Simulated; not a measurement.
# Static equation of state of glassy CaAl2SiO6 (130 atoms)

Density of this cell: 2.74 g/cm³. The cell holds 130 atoms: 26 Al, 13 Ca, 78 O and 13 Si. Cell: a = 11.866 Å, b = 11.958 Å, c = 12.110 Å, α = 88.5°, β = 92.2°, γ = 90.1°. The starting structure: 130 atoms (26 Al, 13 Ca, 78 O, 13 Si) placed at random at 2.9 g/cm³, melted at 4500 K for 20 ps at fixed volume with the Morse and Coulomb pair potential with partial charges (Pedone, Malavasi, Menziani, Cormack and Segre, J. Phys. Chem. B 110, 11780 (2006)). Quenched from 4500 K to 300 K at 20 K/ps and fixed volume, held 5 ps.

Calculated with an electronic-structure code: Kohn-Sham DFT, PBE, PAW (set soft_2), plane waves; cutoff 420 eV, Γ point, fixed occupations. Cell and atoms were relaxed first, to V0 = 13.203 Å³ an atom at a residual P0 = -0.004 GPa. The cell was then scaled evenly, and the atoms were relaxed at each volume.

| volume (Å³/atom) | pressure (GPa) |
| --- | --- |
| 11.883 | 7.758 |
| 12.411 | ? |
| 12.807 | 2.334 |
| 13.599 | -1.598 |
| 13.995 | -3.246 |

**Question.** Fit the third-order Birch–Murnaghan equation to the rows given and interpolate to the withheld row.

Worked fit:

Take the Eulerian strain f = ½[(V0/V)^(2/3) − 1] and the normalised pressure F = (P − P0) / [3f(1 + 2f)^(5/2)]. The third-order Birch–Murnaghan equation is then the line F = B0 + (3/2)B0(B′ − 4) f, so u = f and v = F.

```
      u = f  v = F (GPa)
  0.0363831      59.6611
  0.0102571      72.2189
-0.00975637      57.1855
 -0.0190504      62.5111
```

With n = 4: mean u = 0.00445835, mean v = 62.8942, Σ(u − ū)² = 0.0018075, Σ(u − ū)(v − v̄) = 0.041011. Slope b = 0.041011 / 0.0018075 = 22.689; intercept a = v̄ − b ū = 62.793.

So B0 = a = 62.8 GPa and B′ = 4 + 2b/(3a) = 4.24. At the withheld volume f = 0.02106, F = a + b f = 63.27 GPa, and P = P0 + 3f(1 + 2f)^(5/2) F.

Prediction at 12.411: 4.427 GPa. The run gave 4.605 GPa, so the fit is low by 0.18 GPa (3.9 % of the value).

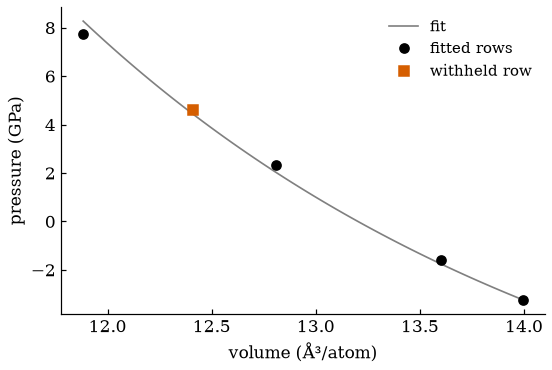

The fit, the rows that it rests on and the withheld row.

The series isn't one smooth equation of state: even a line fitted to all rows, the withheld one included, misses F by up to 12.0 %, the count of bonds changes along the series and an atom moves over 0.5 Å in some relaxation. B0 and B′ are then only the numbers of this fit, not moduli of the material. Among the rows given, the largest miss of the fit is at 11.883, by 0.51 GPa (4.7 % of the range of the table).

Limits: Static cells at zero temperature; the cell shape is held. The program notes that the SCF threshold of these relaxations is loose for the stress. The quench rate of 20 K/ps is many orders above laboratory rates, so the cell is likely richer in defects and strain than a real sample. The network of bonds at the start is that of the classical potential that made the cell, and needn't be the one that DFT or experiment would give. Only the Γ point is sampled, in a cell whose shortest periodic width is 12 Å.

Measured cost of this study's runs, whether or not they are used above (PBE, CaAl2SiO6, 130 atoms, k-mesh 1×1×1, cutoff 420 eV), all on 4 threads of Arm Neoverse V2, shared host:

| run | runs | wall time |
| --- | --- | --- |
| SCF and DOS | 1 | 35 s |
| relaxation of atoms | 5 | 3.9 to 8.1 min each |

[Logs are printed without paths, hosts, clocks, repeated set-up lines and the standing remarks that a program may print on its own settings, such as how far it seeks lower states.]

[Hosts, paths, dates, database ids (printed as entryN), source tags and the programs' standing remarks are cut or masked in the printed files.]
